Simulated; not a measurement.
**C2H5AlBN: trial inputs and their diagnosis**

Aim: try 4 inputs for C2H5AlBN as typed, read how each ends, and find what has to change.

The runs use an electronic-structure code, Gaussian basis; the settings change from run to run.

### 1 The relaxed structure

The structure was relaxed beforehand with PBE0-D4 in a triple-zeta def2 set.

SMILES `B[C]1=C[NH][AlH]1`, 10 atoms, charge 0, spin multiplicity 1.

Atoms are counted from 1 here; the program's logs count them from 0.

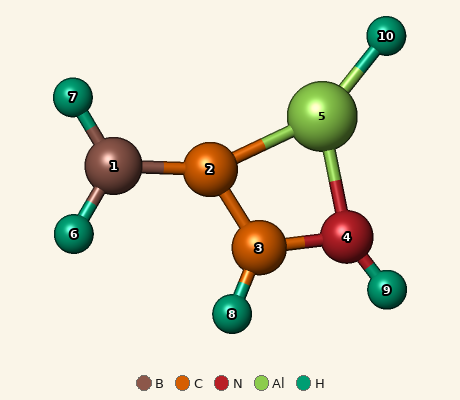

The geometry (boron brown, carbon orange, nitrogen red, aluminium green, hydrogen teal); atoms are numbered from 1 in the order of the file.

### 2 Input 1

Input file in.yaml:

```yaml
crystal:
  periodic: [false, false, false]
  atoms:
    - {symbol: B, position_ang: [-1.123185, 0.758999, -1.309740]}
    - {symbol: C, position_ang: [0.088231, 0.213271, -0.366738]}
    - {symbol: C, position_ang: [-0.410169, -0.303305, 0.989895]}
    - {symbol: N, position_ang: [0.947468, -0.603771, 1.423975]}
    - {symbol: Al, position_ang: [1.754919, 0.257524, 0.037615]}
    - {symbol: H, position_ang: [-2.263011, 0.348872, -1.178138]}
    - {symbol: H, position_ang: [-1.217635, 1.178960, -2.494048]}
    - {symbol: H, position_ang: [-1.506408, -0.868055, 0.717784]}
    - {symbol: H, position_ang: [0.805519, -0.851235, 2.631182]}
    - {symbol: H, position_ang: [3.272898, 0.717006, 0.054387]}
basis:
  gaussian: {orbitals: aug-cc-pVTZ, final_grid: {core_spheres: 20, valence_spheres: 16, degree: 47}, point_charges: [{charge: 0.50, position_ang: [5.885, -0.626, 0.456]}]}
hamiltonian: {xc: {name: PBE0}}
accuracy: high
```

The run is started by

```
dft run in.yaml --threads 2 --pin off --events-out ev --progress --plain --max-ram 4352MiB
```

Log:

```text
Functional definition: PBE0
  name "PBE0"
  cite "Adamo & Barone, J. Chem. Phys. 110, 6158 (1999) doi:10.1063/1.478522"
  cite "Perdew, Burke & Ernzerhof, Phys. Rev. Lett. 77, 3865 (1996) doi:10.1103/PhysRevLett.77.3865"
  parent pbe
  parameter a = 0.25
  parameter kappa = 0.804
  parameter beta = 0.06672455060314922
  exchange = (1 - a)*pbe_x(kappa = kappa, mu = beta*pi^2/3) + a*exact_x
  correlation = pbe_c(beta = beta)
Error: with its integrals the run needs 4.32 GiB of memory, and 4.25 GiB are given
refused for memory
```

Run time: 0.2 s. Hardware: 2 threads of Arm Neoverse V2, shared host.

**Diagnosis.** The program refused the input before any cycle. It says: «with its integrals the run needs 4.32 GiB of memory, and 4.25 GiB are given» The memory limit is under what the program plans for this job. It asks for 4.32 GiB, and 4.25 GiB are there. Fix: raise the memory limit. Its coordinates are also moved off the relaxed structure.

### 3 Input 2

Input file in.yaml:

```yaml
crystal:
  periodic: [false, false, false]
  atoms:
    - {symbol: B, position_ang: [-1.252953, 0.576705, -1.418728]}
    - {symbol: C, position_ang: [-0.143840, 0.242758, -0.478825]}
    - {symbol: C, position_ang: [-0.314965, -0.471342, 0.702286]}
    - {symbol: N, position_ang: [0.820923, -0.673500, 1.422806]}
    - {symbol: Al, position_ang: [1.688532, 0.264922, 0.080548]}
    - {symbol: H, position_ang: [-2.375732, 0.216992, -1.161741]}
    - {symbol: H, position_ang: [-1.076156, 1.195375, -2.432568]}
    - {symbol: H, position_ang: [-1.273045, -0.859195, 1.061672]}
    - {symbol: H, position_ang: [0.791983, -1.179364, 2.289737]}
    - {symbol: H, position_ang: [3.218352, 0.635547, -0.062188]}
basis:
  gaussian: {orbitals: cc-pVTZ-DK, final_grid: {core_spheres: 1, valence_spheres: 1, degree: 3}}
hamiltonian: {xc: {name: PBE}}
accuracy: high
```

Launched as before.

Log:

```text
Functional definition: PBE
  name "PBE"
  cite "Perdew, Burke & Ernzerhof, Phys. Rev. Lett. 77, 3865 (1996) doi:10.1103/PhysRevLett.77.3865"
  parent pbe
  parameter kappa = 0.804
  parameter beta = 0.06672455060314922
  exchange = pbe_x(kappa = kappa, mu = beta*pi^2/3)
  correlation = pbe_c(beta = beta)
3950 factors; integrals over basis functions are off by at most 8.9e-9 eV
mean field evaluation 1: about -10908.0141 eV, gradient 8.0e1 eV
mean field evaluation 2: about -10830.3456 eV, gradient 1.6e2 eV
mean field evaluation 4: about -10923.0058 eV, gradient 1.5e1 eV
mean field evaluation 8: about -10923.6576 eV, gradient 1.9e-1 eV
mean field evaluation 16: about -11092.0100 eV, gradient 3.0e1 eV
mean field -11126.44956726 eV, -408.8894798186 hartree, gradient 2.8e-8 eV, S^2 0.000000; 0 other end points of the search recorded, 0 dependent functions left out
reference -11126.44956732 eV, -408.8894798205 hartree; 21, 21 occupied and 203, 203 virtual orbitals, 3950 factors
Total energy: -11126.44956732 eV, -408.8894798205 hartree
Relativity: scalar
```

Run time: 15 s. Hardware: 2 threads of Arm Neoverse V2, shared host; peak memory 1.2 GiB.

What is wrong: The run converged, but a converged run isn't a right one. The integration grid is far too coarse. Its energy carries the error of the grid. Cure: drop final_grid and take the default grid.

### 4 Input 3

Input file in.yaml:

```yaml
crystal:
  periodic: [false, false, false]
  atoms:
    - {symbol: B, position_ang: [-1.252953, 0.576705, -1.418728]}
    - {symbol: C, position_ang: [-0.143840, 0.242758, -0.478825]}
    - {symbol: C, position_ang: [-0.314965, -0.471342, 0.702286]}
    - {symbol: N, position_ang: [0.820923, -0.673500, 1.422806]}
    - {symbol: Al, position_ang: [1.688532, 0.264922, 0.080548]}
    - {symbol: H, position_ang: [-2.375732, 0.216992, -1.161741]}
    - {symbol: H, position_ang: [-1.076156, 1.195375, -2.432568]}
    - {symbol: H, position_ang: [-1.273045, -0.859195, 1.061672]}
    - {symbol: H, position_ang: [0.791983, -1.179364, 2.289737]}
    - {symbol: H, position_ang: [3.218352, 0.635547, -0.062188]}
basis:
  gaussian: {orbitals: def2-TZVPPP, final_grid: {core_spheres: 5, valence_spheres: 4, degree: 11}}
hamiltonian: {xc: {name: B3LYP5}}
output: {forces: true}
```

The command is unchanged.

Log:

```text
Error: <dir> can't be read: No such file or directory (os error 2)
```

Run time: 0.05 s. Hardware: 2 threads of Arm Neoverse V2, shared host.

What is wrong: The run ended at the input check. The line that matters: «<dir> can't be read: No such file or directory (os error 2)» The program finds no basis under the name given. What to do: choose a basis that the program's library holds for every element.

### 5 Input 4

Input file in.yaml:

```yaml
crystal:
  periodic: [false, false, false]
  atoms:
    - {symbol: B, position_ang: [-1.207682, 0.593420, -1.590790]}
    - {symbol: C, position_ang: [-0.113308, 0.382587, -0.437335]}
    - {symbol: C, position_ang: [-0.499825, -0.538077, 0.585425]}
    - {symbol: N, position_ang: [0.931275, -0.593010, 1.455237]}
    - {symbol: Al, position_ang: [1.644787, 0.214005, 0.024203]}
    - {symbol: H, position_ang: [-2.372080, 0.180888, -1.206745]}
    - {symbol: H, position_ang: [-1.045782, 1.211337, -2.345893]}
    - {symbol: H, position_ang: [-1.183340, -0.791631, 1.078468]}
    - {symbol: H, position_ang: [0.934951, -1.158930, 2.420167]}
    - {symbol: H, position_ang: [3.262602, 0.655788, -0.079346]}
basis:
  gaussian: {orbitals: cc-pVTZ-rifit}
hamiltonian: {xc: {name: BLYP}}
```

Launched as before.

Log:

```text
Functional definition: BLYP
  name "BLYP"
  cite "Becke, Phys. Rev. A 38, 3098 (1988) doi:10.1103/PhysRevA.38.3098"
  cite "Lee, Yang & Parr, Phys. Rev. B 37, 785 (1988) doi:10.1103/PhysRevB.37.785"
  parameter beta = 0.0042
  parameter a = 0.04918
  parameter b = 0.132
  parameter c = 0.2533
  parameter d = 0.349
  exchange = b88_x(beta = beta)
  correlation = lyp_c(a = a, b = b, c = c, d = d)
1693 factors; their error is unknown
mean field evaluation 1: about -10819.6686 eV, gradient 5.8e1 eV
mean field evaluation 2: about -10775.9292 eV, gradient 1.3e2 eV
mean field evaluation 4: about -10825.8231 eV, gradient 2.3e1 eV
mean field evaluation 8: about -10827.3063 eV, gradient 3.9e-1 eV
mean field evaluation 16: about -10827.2932 eV, gradient 1.2e-3 eV
mean field -10827.29317458 eV, -397.8956851628 hartree, gradient 4.9e-5 eV, S^2 0.000000; 0 other end points of the search recorded, 0 dependent functions left out
reference -10827.29349397 eV, -397.8956969004 hartree; 21, 21 occupied and 575, 575 virtual orbitals, 1693 factors
Total energy: -10827.29349397 eV, -397.8956969004 hartree
```

Run time: 9 s. Hardware: 2 threads of Arm Neoverse V2, shared host; peak memory 1.6 GiB.

Diagnosis: The run converged, but a converged run isn't a right one. The set cc-pVTZ-rifit is made for fitting, not for orbitals. Its coordinates are also moved off the relaxed structure. Its energy is that of an unsuitable basis. Fix: name an orbital basis such as cc-pVTZ, and keep the fitting set for the fitting key.

### 6 Summary

| input | level | ended | cause | time |
| --- | --- | --- | --- | --- |
| 1 | PBE0/aug-cc-pVTZ | refused | the memory limit is under what the program plans for this job | 0.2 s |
| 2 | PBE/cc-pVTZ-DK | converged | the integration grid is far too coarse | 15 s |
| 3 | B3LYP5/def2-TZVPPP | refused | the program finds no basis under the name given | 0.05 s |
| 4 | BLYP/cc-pVTZ-rifit | converged | the set cc-pVTZ-rifit is made for fitting, not for orbitals | 9 s |

**Reading.** 2 refused, 2 converged. A refusal costs next to no computing time. The dangerous case is the input that converges on a wrong geometry, charge, spin, basis or grid: often only a look at the input shows it.
